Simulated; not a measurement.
# AlPH3 (doublet): inputs that go wrong at a displaced geometry (v2)

2 inputs are run for AlPH3 (doublet) as typed; the log has to tell whether the result can be used and what must change.

Program: an electronic-structure code, Gaussian basis. Level of theory: the settings change from run to run. These are calculated values, not measurements.

21 further runs of the same task are left out: 7 that didn't finish, 14 set aside as unsound or not needed.

### 1 The geometry

The geometry is a PBE0/def2-TZVP stationary point (not a proven minimum) with its atoms shifted at random (size 0.100 Å).

5 atoms, charge 0, spin multiplicity 2.

Atoms are counted from 1 here; the program's logs count them from 0.

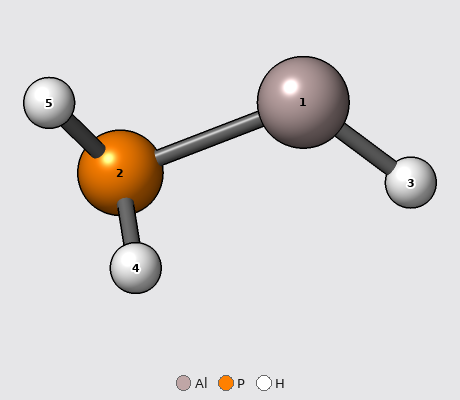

The geometry (aluminium light grey, phosphorus orange, hydrogen white); atoms are numbered from 1 in the order of the file.

### 2 Attempt 1

File in.yaml:

```yaml
crystal:
  periodic: [false, false, false]
  atoms:
    - {symbol: Al, position_ang: [0.129377, -0.120534, 1.249190]}
    - {symbol: P, position_ang: [-0.168245, 0.075848, -1.072823]}
    - {symbol: H, position_ang: [-0.053872, 1.237014, 2.065279]}
    - {symbol: H, position_ang: [1.117056, 0.859508, -1.097367]}
    - {symbol: H, position_ang: [0.643676, -1.200752, -1.439874]}
basis:
  gaussian: {orbitals: cc-pVDZ}
magnetization: {spin_polarized: false, initial_magnetization: 1}
correlation: {method: fic_mrcisd_q, electrons: valence, active_space: {window: {electrons: 3, orbitals: 3}, places: [1, 2]}}
```

The run is started by

```sh
$ dft run in.yaml --threads 1 --pin off --events-out ev --progress --plain --max-ram 2393MiB
```

Log:

```text
Error: invalid value for `correlation.active_space`: name one of window, places and ras
```

It took 0.03 s on 1 thread of Arm Neoverse V1, shared host.

Diagnosis: The run was refused. The active space is defined twice. Fix: keep one definition.

### 3 Attempt 2

File in.yaml:

```yaml
crystal:
  periodic: [false, false, false]
  atoms:
    - {symbol: Al, position_ang: [0.068466, -0.063787, 0.661071]}
    - {symbol: P, position_ang: [-0.089035, 0.040139, -0.567738]}
    - {symbol: H, position_ang: [-0.028509, 0.654628, 1.092946]}
    - {symbol: H, position_ang: [0.591146, 0.454852, -0.580727]}
    - {symbol: H, position_ang: [0.340633, -0.635438, -0.761981]}
basis:
  gaussian: {orbitals: cc-pVDZ}
magnetization: {spin_polarized: true, initial_magnetization: 1}
hamiltonian: {xc: {name: PBE0}}
correlation: {method: bccd, electrons: outside_noble_gas}
scf: {lower_state_search: full}
output: {forces: true}
```

The command is unchanged.

Log (excerpt; [...] marks lines left out):

```text
Functional definition: PBE0
  name "PBE0"
  cite "Adamo & Barone, J. Chem. Phys. 110, 6158 (1999) doi:10.1063/1.478522"
  cite "Perdew, Burke & Ernzerhof, Phys. Rev. Lett. 77, 3865 (1996) doi:10.1103/PhysRevLett.77.3865"
  parent pbe
[...]
503 factors; integrals over basis functions are off by at most 5.4e-4 eV
[...]
mean field -15857.23333847 eV, -582.7425767699 hartree, gradient 3.5e-6 eV, S^2 0.753019; 2 other end points of the search recorded, 0 dependent functions left out
10 core orbitals not correlated: weight in the atoms' cores, before any rotation towards them, 0.998 or more for the frozen orbitals, at most 0.001 for the correlated occupied ones
reference -15830.16215974 eV, -581.7477293012 hartree; 6, 5 occupied and 35, 36 virtual orbitals, 503 factors
second order -5.37630960 eV of doubles, -0.11873620 eV of singles
cycle   1  -6.07560550 eV  change   -5.8e-1 eV  update   5.1e-2
[...]
cycle  15  -6.26456339 eV  change   -2.3e-7 eV  update   4.0e-7
[...]
Total energy: -15836.42672313 eV, -581.9779477595 hartree
Atom 0 at     0.068466    -0.063787     0.661071 Å, force    19.409950   -57.331315    72.777159 eV/Å
Atom 1 at    -0.089035     0.040139    -0.567738 Å, force  -110.847737    20.274817   -87.661893 eV/Å
Atom 2 at    -0.028509     0.654628     1.092946 Å, force    -6.248430    51.038629    32.093627 eV/Å
Atom 3 at     0.591146     0.454852    -0.580727 Å, force    64.576322    41.929226     0.772172 eV/Å
Atom 4 at     0.340633    -0.635438    -0.761981 Å, force    33.109895   -55.911356   -17.981066 eV/Å
Dipole moment:     0.086601     0.075748    -0.175251 e Å
```

It took 10 s on 1 thread of Arm Neoverse V1, shared host.

What is wrong: The run converged, which proves nothing about the input. The coordinates are scaled by the bohr-ångström factor. The shortest distance is 0.80 Å, against 1.51 Å in the geometry of step 1. Its energy belongs to another geometry. Fix: restore the coordinates in ångström.

### 4 Summary

| attempt | level | ended | cause | time |
| --- | --- | --- | --- | --- |
| 1 | MRCISD+Q(3,3)/cc-pVDZ | refused | the active space is defined twice | 0.03 s |
| 2 | BCCD/cc-pVDZ | converged | the coordinates are scaled by the bohr-ångström factor | 10 s |

1 refused, 1 converged. The input that converges on a wrong geometry or spin is the dangerous one: no error points at it, so geometry and ⟨S²⟩ have to be checked.
